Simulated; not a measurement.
**In23As24 (charge −1): single-point calculation (part 1 of 2)**

- system: In23As24 (defect cell, 47 atoms in the cell, total charge −1)
- method: DFT PBE, scalar-relativistic, plane waves, PAW, spin-polarised

The structure derives from a Materials Project entry.

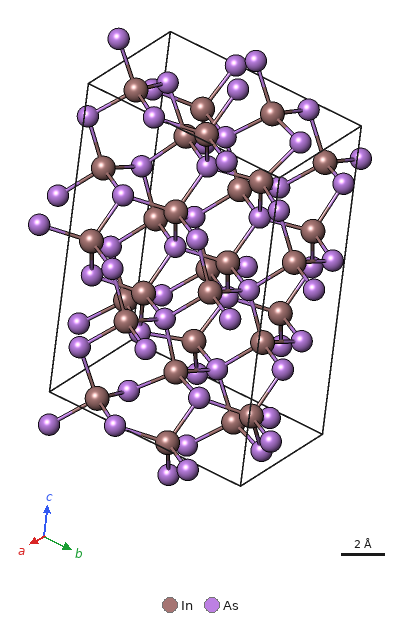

Figure 1. The structure (ball-and-stick view of the cell of the calculation, seen slightly off an axis; bonded neighbours outside the cell are drawn too). An atom can appear more than once, as a periodic image. Near neighbours in the periodic cell (some may lie outside the picture): In has 4 As at 2.64 to 2.70 Å; As has 3 In at 2.67 to 2.70 Å; As has 4 In at 2.64 to 2.70 Å.

### Input file
```yaml
crystal:
  lattice:
    - [-6.4671, 3.733782, 7.088786]
    - [6.4671, -3.733782, 7.088786]
    - [6.4671, 11.201345, -7.088785]
  atoms:
    - { symbol: In, position: [0.9186072885, 0.583249013, -9.35268e-05] }
    - { symbol: In, position: [0.7383583656, 0.91282232, 0.1567917146] }
    - { symbol: In, position: [0.254366344, 0.4032978652, 0.1617363291] }
    - { symbol: In, position: [0.0833720782, 0.7483883668, 0.3289795886] }
    - { symbol: In, position: [0.5751980149, 0.2440230796, 0.3233263686] }
    - { symbol: In, position: [0.4184871529, 0.5824448597, 0.4991345978] }
    - { symbol: In, position: [0.9192434461, 0.0831749966, 0.5006139428] }
    - { symbol: In, position: [0.7544246168, 0.4193931078, 0.6709147198] }
    - { symbol: In, position: [0.2518007939, 0.9205531283, 0.6764489494] }
    - { symbol: In, position: [0.0924630359, 0.2414185064, 0.83803703] }
    - { symbol: In, position: [0.581494954, 0.7559396924, 0.8430395324] }
    - { symbol: In, position: [0.8161450747, 0.1703218535, -7.72849e-05] }
    - { symbol: In, position: [0.3441964133, 0.6822132838, -9.83596e-05] }
    - { symbol: In, position: [0.1770452725, 0.0116173214, 0.1619105036] }
    - { symbol: In, position: [0.6572506868, 0.4828838182, 0.1541920627] }
    - { symbol: In, position: [0.4989069295, 0.8331117007, 0.3306432235] }
    - { symbol: In, position: [-0.0038457841, 0.3317976956, 0.3296767721] }
    - { symbol: In, position: [0.833880107, 0.6681099468, 0.4996299011] }
    - { symbol: In, position: [0.3342369156, 0.1683734989, 0.5001575705] }
    - { symbol: In, position: [0.1681850643, 0.5023665947, 0.669178543] }
    - { symbol: In, position: [0.6664164361, 0.0020711603, 0.6701508864] }
    - { symbol: In, position: [0.5029271387, 0.3286267695, 0.8456171191] }
    - { symbol: In, position: [0.0150273386, 0.849656771, 0.8378808306] }
    - { symbol: As, position: [0.5660891764, 0.2287285723, -0.0001690953], spin: 0.2 }
    - { symbol: As, position: [0.1051422829, 0.7690333468, -0.0001232954] }
    - { symbol: As, position: [0.9385418214, 0.0984966533, 0.1646185649] }
    - { symbol: As, position: [0.4347767575, 0.6013950383, 0.161960194] }
    - { symbol: As, position: [0.2688175044, 0.9395809316, 0.3286712978] }
    - { symbol: As, position: [0.767519777, 0.4359664421, 0.3310313024] }
    - { symbol: As, position: [0.6046138993, 0.7725340906, 0.5000641472] }
    - { symbol: As, position: [0.1045204209, 0.2723524671, 0.4997544296] }
    - { symbol: As, position: [0.9401039042, 0.610863372, 0.6711430706] }
    - { symbol: As, position: [0.4364372806, 0.1048595692, 0.66882851] }
    - { symbol: As, position: [0.2726673316, 0.4393214428, 0.837874626] }
    - { symbol: As, position: [0.773773768, 0.9338139746, 0.8352290991] }
    - { symbol: As, position: [0.0157867823, 0.3500243629, -8.40513e-05] }
    - { symbol: As, position: [0.5044124905, 0.8976946608, -9.48067e-05], spin: 0.2 }
    - { symbol: As, position: [0.366456711, 0.1721136407, 0.1389737977], spin: 0.2 }
    - { symbol: As, position: [0.8450347621, 0.6837770598, 0.1636441783] }
    - { symbol: As, position: [0.6886935347, 0.0207168803, 0.3319060497] }
    - { symbol: As, position: [0.1878801145, 0.5168537822, 0.3288176706] }
    - { symbol: As, position: [0.0255686052, 0.8545750036, 0.501728136] }
    - { symbol: As, position: [0.5238707251, 0.3528016318, 0.498125733] }
    - { symbol: As, position: [0.3567385944, 0.6886832782, 0.6679049729] }
    - { symbol: As, position: [0.8589428395, 0.1879125626, 0.670928701] }
    - { symbol: As, position: [0.6813016256, 0.5200447033, 0.8361984021] }
    - { symbol: As, position: [0.2275205586, 0.0330923782, 0.8608124247], spin: 0.2 }
magnetization:
  spin_polarized: true
total_charge: -1
basis:
  ecutwfc: 420
  fft_grid_basis: typed
kpoints:
  mp_grid: { grid: [1, 1, 1] }
hamiltonian:
  xc: pbe
  pseudopotentials: { kind: paw }
scf:
  occupations: { method: gaussian, width: 0.05 }
output:
  forces: true
  stress: false
  eigenvalues: true
  bader: true
  write_density: true
  volumetric_format: npy
  populations: true
```

Launched with:
```bash
dft run input.yaml --threads 8 --pin off --max-ram 16384MiB --backend cpu --events-out ev --progress --plain --runs-dir out
```

### Log
```
Engine: dft, aarch64-unknown-linux-gnu
Pseudopotentials: kind: paw
Pseudopotential: In, paw, valence charge 13, recommended cutoff 420 eV (normal), In.paw
Pseudopotential: As, paw, valence charge 15, recommended cutoff 420 eV (normal), As.paw
Functional definition: PBE
  parameter kappa = 0.804
  parameter beta = 0.06672455060314922
  exchange = pbe_x(kappa = kappa, mu = beta*pi^2/3)
  correlation = pbe_c(beta = beta)
Crystal: 47 atoms, lattice volume = 1369.369 Å³
Basis set: ecut = 420 eV, 26801 PW (Γ), exchange–correlation on 144×144×200 points (8 copies of the dense FFT grid, shifted against one another)
Bands: 397, of which v1, the nominal top of the filled ones, is band 330 counted from 1 (329 counted from 0)
Symmetry: 1 space group operations
Space group: P1 (ITA 1), of the structure as read, at distance tolerance 1.1e-4 Å
Magnetic group: BNS 1.1 (UNI 1), of the structure as read, at distance tolerance 1.1e-4 Å
k-points: 1
Non-local potential: In, projectors of the file, l = 0: 2, l = 1: 2, l = 2: 2, l = 3: 2
Non-local potential: As, projectors of the file, l = 0: 2, l = 1: 2, l = 2: 3, l = 3: 1
PAW form: soft (Blöchl's): semilocal exchange-correlation on the pseudo side does not see the compensation charge
PAW one-centre angular grid: In, 590 points (default); XC on 64 Gauss nodes
PAW one-centre angular grid: As, 590 points (default); XC on 64 Gauss nodes
Initial density: superposition of atomic densities (chi_scale 0.1, normalization cell)
Starting moments: Σ|m| = 0.8 μB on 4 of 47 sites
Initial wavefunctions: pseudopotential atomic-orbital guess
Functional: x = pbe(κ = 0.804, μ = 0.2195149727645171), c = pbe(β = 0.06672455060314922)
iter 1 solved again at ethr=2.77e-3 eV; its pass at ethr=3.10e-3 eV (dr2=1.82e1 eV) is discarded
SCF iter   1: F=—  HF=-245303.125344 eV  |F-HF|=—  |Δ(HF+E_count)|=         —  Δρ=1.50e-2 (↑1.50e-2 ↓1.47e-2)  dr2=1.83e1  dr2_m=1.95e-1  M=0.437 μB ∫|m|=0.449 μB  β_m=0.30  ethr=2.77e-3  ⟨swp⟩=2.0  Hψ=4042  notcnv=0
preconditioner: auto → Kerker (q_TF=auto, 2.416 Å⁻¹)  [metal: Δε(μ)=0.021 eV  Ē_g=13.088 eV  σ=0.050 eV  W_gap=0.23  n_scr=316 (ndim 8)  ℏωp=20.6 eV  f_vac=0.029  D(μ)=53.08/eV (n_scr^D=432)]
spin=Collinear: Kerker preconditioning applied to the charge; magnetization (m = ρ↑ − ρ↓) channel mixes plain (no charge-response kernel on spin).
SCF iter   2: F=—  HF=-245300.745965 eV  |F-HF|=—  |Δ(HF+E_count)|=    2.38e0  Δρ=1.14e-2 (↑1.14e-2 ↓1.12e-2)  dr2=1.01e1  dr2_m=9.71e-2  M=0.281 μB ∫|m|=0.297 μB  β_m=0.30  ethr=2.77e-3  ⟨swp⟩=2.0  Hψ=884  notcnv=0
preconditioner: auto → Resta (q_TF=auto, 2.416 Å⁻¹)  ε∞=3.4  [insulator: Δε(μ)=0.059 eV  Ē_g=13.245 eV  σ=0.050 eV  W_gap=0.59  n_scr=316 (ndim 8)  ℏωp=20.6 eV  f_vac=0.032  D(μ)=35.00/eV (n_scr^D=220)  ε∞_Penn≈3.4]
spin=Collinear: Resta preconditioning applied to the charge; magnetization (m = ρ↑ − ρ↓) channel mixes plain (no charge-response kernel on spin).
SCF iter   3: F=—  HF=-245298.660118 eV  |F-HF|=—  |Δ(HF+E_count)|=    2.09e0  Δρ=3.99e-3 (↑3.86e-3 ↓3.99e-3)  dr2=5.76e-1  dr2_m=4.83e-2  M=0.169 μB ∫|m|=0.195 μB  β_m=0.30  ethr=1.53e-3  ⟨swp⟩=2.0  Hψ=2218  notcnv=0  defer=108
SCF iter   4: F=—  HF=-245298.523558 eV  |F-HF|=—  |Δ(HF+E_count)|=   1.37e-1  Δρ=2.00e-3 (↑1.82e-3 ↓2.00e-3)  dr2=1.07e-1  dr2_m=2.40e-2  M=0.152 μB ∫|m|=0.175 μB  β_m=0.30  ethr=8.73e-5  ⟨swp⟩=2.0  Hψ=1332  notcnv=0  defer=118
SCF iter   5: F=—  HF=-245298.548388 eV  |F-HF|=—  |Δ(HF+E_count)|=   2.48e-2  Δρ=1.43e-3 (↑1.29e-3 ↓1.43e-3)  dr2=4.32e-2  dr2_m=1.19e-2  M=0.135 μB ∫|m|=0.156 μB  β_m=0.30  ethr=1.62e-5  ⟨swp⟩=2.0  Hψ=1096  notcnv=0  defer=118
SCF iter   6: F=—  HF=-245298.578184 eV  |F-HF|=—  |Δ(HF+E_count)|=   2.98e-2  Δρ=9.14e-4 (↑8.70e-4 ↓9.14e-4)  dr2=1.51e-2  dr2_m=5.94e-3  M=0.123 μB ∫|m|=0.142 μB  β_m=0.30  ethr=6.55e-6  ⟨swp⟩=2.0  Hψ=818  notcnv=0  defer=118
SCF iter   7: F=—  HF=-245298.596856 eV  |F-HF|=—  |Δ(HF+E_count)|=   1.87e-2  Δρ=5.44e-4 (↑5.44e-4 ↓4.94e-4)  dr2=1.31e-3  dr2_m=2.97e-3  M=0.110 μB ∫|m|=0.127 μB  β_m=0.30  ethr=2.28e-6  ⟨swp⟩=3.0  Hψ=1530  notcnv=0  defer=118
Mixer restart at iter 7: flushing history
spin-set hold released at iteration 7 (site moments contracting): the magnetisation degrees of freedom join the quasi-Newton model from the next iteration; the mixer history was flushed
SCF iter   8: F=—  HF=-245298.597553 eV  |F-HF|=—  |Δ(HF+E_count)|=   6.97e-4  Δρ=3.85e-4 (↑3.85e-4 ↓3.56e-4)  dr2=8.19e-4  dr2_m=1.49e-3  M=0.098 μB ∫|m|=0.114 μB  β_m=0.63  ethr=1.99e-7  ⟨swp⟩=2.0  Hψ=1315  notcnv=0  defer=118
SCF iter   9: F=—  HF=-245298.599408 eV  |F-HF|=—  |Δ(HF+E_count)|=   1.85e-3  Δρ=5.97e-5 (↑4.59e-5 ↓5.97e-5)  dr2=2.43e-4  dr2_m=1.79e-5  M=0.057 μB ∫|m|=0.067 μB  β_m=0.61  ethr=1.24e-7  ⟨swp⟩=2.0  Hψ=1034  notcnv=0  defer=118
SCF iter  10: F=—  HF=-245298.599579 eV  |F-HF|=—  |Δ(HF+E_count)|=   1.71e-4  Δρ=3.69e-5 (↑3.69e-5 ↓2.99e-5)  dr2=8.17e-5  dr2_m=8.13e-6  M=0.044 μB ∫|m|=0.053 μB  β_m=0.74  ethr=3.68e-8  ⟨swp⟩=2.0  Hψ=1311  notcnv=0  defer=118
SCF iter  11: F=—  HF=-245298.600184 eV  |F-HF|=—  |Δ(HF+E_count)|=   6.05e-4  Δρ=2.48e-5 (↑1.80e-5 ↓2.48e-5)  dr2=4.25e-5  dr2_m=3.74e-6  M=0.032 μB ∫|m|=0.038 μB  β_m=0.81  ethr=1.24e-8  ⟨swp⟩=2.0  Hψ=1339  notcnv=0  defer=118
SCF iter  12: F=—  HF=-245298.600233 eV  |F-HF|=—  |Δ(HF+E_count)|=   4.90e-5  Δρ=1.32e-5 (↑1.32e-5 ↓1.27e-5)  dr2=1.78e-5  dr2_m=1.08e-6  M=0.018 μB ∫|m|=0.022 μB  β_m=0.68  ethr=6.44e-9  ⟨swp⟩=2.0  Hψ=1164  notcnv=0  defer=118
SCF iter  13: F=—  HF=-245298.600239 eV  |F-HF|=—  |Δ(HF+E_count)|=   5.97e-6  Δρ=5.97e-6 (↑5.97e-6 ↓5.93e-6)  dr2=5.19e-7  dr2_m=3.89e-7  M=0.011 μB ∫|m|=0.013 μB  β_m=0.71  ethr=2.69e-9  ⟨swp⟩=2.0  Hψ=1172  notcnv=0  defer=118
SCF iter  14: F=—  HF=-245298.600239 eV  |F-HF|=—  |Δ(HF+E_count)|=   9.38e-7  Δρ=3.91e-6 (↑3.91e-6 ↓3.88e-6)  dr2=4.62e-8  dr2_m=1.84e-7  M=0.008 μB ∫|m|=0.009 μB  β_m=0.85  ethr=1.52e-11  ⟨swp⟩=10.0  Hψ=4223  notcnv=0
SCF iter  15: F=—  HF=-245298.600240 eV  |F-HF|=—  |Δ(HF+E_count)|=   6.86e-7  Δρ=2.22e-6 (↑2.22e-6 ↓2.17e-6)  dr2=7.19e-8  dr2_m=5.64e-8  M=0.004 μB ∫|m|=0.005 μB  β_m=0.93  ethr=7.01e-12  ⟨swp⟩=4.0  Hψ=2268  notcnv=0
SCF iter  16: F=—  HF=-245298.600240 eV  |F-HF|=—  |Δ(HF+E_count)|=   2.68e-7  Δρ=1.17e-6 (↑1.06e-6 ↓1.17e-6)  dr2=1.01e-7  dr2_m=9.69e-9  M=0.002 μB ∫|m|=0.002 μB  β_m=0.77  ethr=7.01e-12  ⟨swp⟩=4.0  Hψ=2131  notcnv=0
SCF iter  17: F=-245298.600240 eV  HF=-245298.600240 eV  |F-HF|=1.22e-9  |Δ(HF+E_count)|=   2.59e-8  Δρ=2.68e-7 (↑2.68e-7 ↓2.62e-7)  dr2=1.69e-9  dr2_m=5.49e-10  M=0.000 μB ∫|m|=0.000 μB  ethr=7.01e-12  ⟨swp⟩=2.0  Hψ=2125  notcnv=0
SCF 1 converged in 17 iterations: F = -245298.600240 eV  dr2 = 1.69e-9
  greatest PAW one-centre occupation: 0.999 electrons in one spin orbital (limit 2), on the As atom at site 36 (counted from 0), in its partial waves of l = 2
```

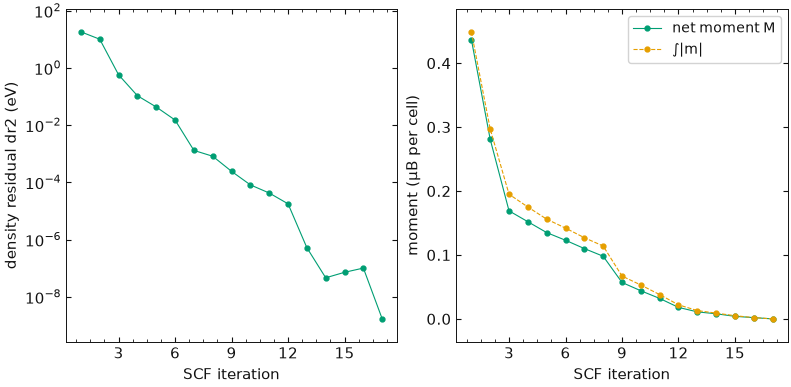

Figure 2. Convergence of the self-consistent field: density residual dr2 and magnetic moment against the SCF iteration. The residual falls almost steadily, with no more than small rises. The net moment goes from 0.4 to 0.0 μB per cell, and ∫|m| falls to zero.

```
WARN: the starting moments were not kept: the SCF closed with an absolute magnetisation of 3.3e-4 μB, where they sum to 0.8 μB in size (4 sites). That is at most 0.1 of that sum. Measured as dr2_m measures the in/out step, that magnetisation stands 1.4e-9 eV from none, at or under the dr2_threshold of 1.0e-7 eV: it is no larger than a step whose dr2_m would equal this threshold. The system may hold no moment; this SCF shows only that its start led to no more than that. To try another start: raise the starting moments (crystal.atoms[].spin, magnetization.per_species, magnetization.initial_magnetization, or on a non-collinear deck that types none of these the spinor_matrix: blocks that start its atoms; where the total moment is fixed, keep their sum and leave initial_magnetization as it is; typed ones take the place of any that the run laid by itself, positive ones on a crystal's lanthanoids without a Hubbard term where scf.initial_density.shell_occupations: [] is typed) or, if the notice of its spin-set hold's release reads "site moments contracting" or "site moments show no strong build", lengthen the hold (scf.mixing.spin_hold: { on: { confirm: 4 } }). Each may lead to a state that holds a moment. A second SCF, from the converged charge density, with the starting moments and any scf.initial_density.shell_occupations laid on it anew, would have followed, and was not run: the deck does not ask for one (magnetization.retry_lost_moments is false, the default). To let it run, set magnetization.retry_lost_moments: true and run the deck again, where that key's refused combinations let it; where memory then withholds it, that run's warning says so.
SCF converged after 17 iterations
Magnetization: 0.0003 μB (330.0001 up, 329.9999 down)
Absolute magnetization: 0.0003 μB (∫|ρ↑−ρ↓|, with the PAW one-centre terms)
Spin contamination: 0.0000 ħ² per cell (⟨S²⟩ above its minimum at these occupations)
Per-site moments (μB) at R_I (Å): [(1.3643493818939159e-6, 1.088797481048805), (7.643910014322206e-7, 1.101623422061872), (6.706786234549935e-7, 1.1010074078911354), (6.981936495593169e-7, 1.0996016358980032), (6.119248138038663e-7, 1.094666073306921), (7.977327339892187e-7, 1.093140009164678), (7.980428002800319e-7, 1.0929806939455353), (6.964794905791684e-7, 1.0995843574456665), (6.093085808766912e-7, 1.0946733293556303), (6.700466465725576e-7, 1.1011230246839048), (7.611540549118311e-7, 1.1015895387604506), (3.182968103274337e-7, 1.1029934202585643), (1.2266007515465176e-6, 1.098059922712152), (6.500743664492451e-7, 1.0993053786312876), (4.710658498496823e-7, 1.1007803798830127), (4.424152320256169e-7, 1.0961034567286783), (4.6103324392165957e-7, 1.0892014278340953), (4.1341969165481507e-7, 1.0912175194836902), (4.130200492361397e-7, 1.0912890309531136), (4.4235548943282065e-7, 1.0960650078171372), (4.5777242292402893e-7, 1.089144598522638), (4.7245824309521615e-7, 1.100764802639715), (6.495795995204794e-7, 1.099515109361685), (2.922570289661576e-5, 1.1029934202585643), (7.244297590056097e-6, 1.088797481048805), (4.018354396732727e-6, 1.0972024279559922), (5.291532738651245e-6, 1.1007803798830127), (2.1737129805876263e-6, 1.0961034567286783), (2.9690296389118983e-6, 1.0892014278340953), (2.168039190811459e-6, 1.0912175194836902), (2.1659867706569394e-6, 1.0912890309531136), (2.177966876295554e-6, 1.0960650078171372), (2.980815151922766e-6, 1.089144598522638), (5.303010326010089e-6, 1.100764802639715), (4.023938386308847e-6, 1.0972959632228503), (1.1576990489808639e-5, 1.0927611557198837), (1.1940591716286867e-5, 1.1079467170157895), (1.0850285252577831e-5, 1.1006997926740996), (1.0510551325153458e-5, 1.1003460306667678), (4.558008051191814e-6, 1.094666073306921), (3.515490675666897e-6, 1.0996016358980032), (3.5369932157672973e-6, 1.0929806939455353), (3.5544774628554954e-6, 1.093140009164678), (4.559571444502926e-6, 1.0946733293556303), (3.5168409425725003e-6, 1.0995843574456665), (1.0508267919870724e-5, 1.1002426706396244), (1.0884568484695061e-5, 1.1011230246839048)]
Free energy (F): -245298.600240 eV
Harris-Foulkes:  -245298.600240 eV  (|F-HF|=1.22e-9)
Internal energy: -245298.566591 eV  (E = F + TS)
E sigma→0 (E₀):  -245298.583416 eV
Entropy (-TS):   -0.033649 eV (-0.716 meV/atom)
Fermi energy:    7.261576 eV
```

The run behind this (47 atoms in its input) took 89 s on 8 threads of Arm Neoverse V2, with a peak memory of 3.1 GiB. The host was shared with other jobs. The program was a development build.
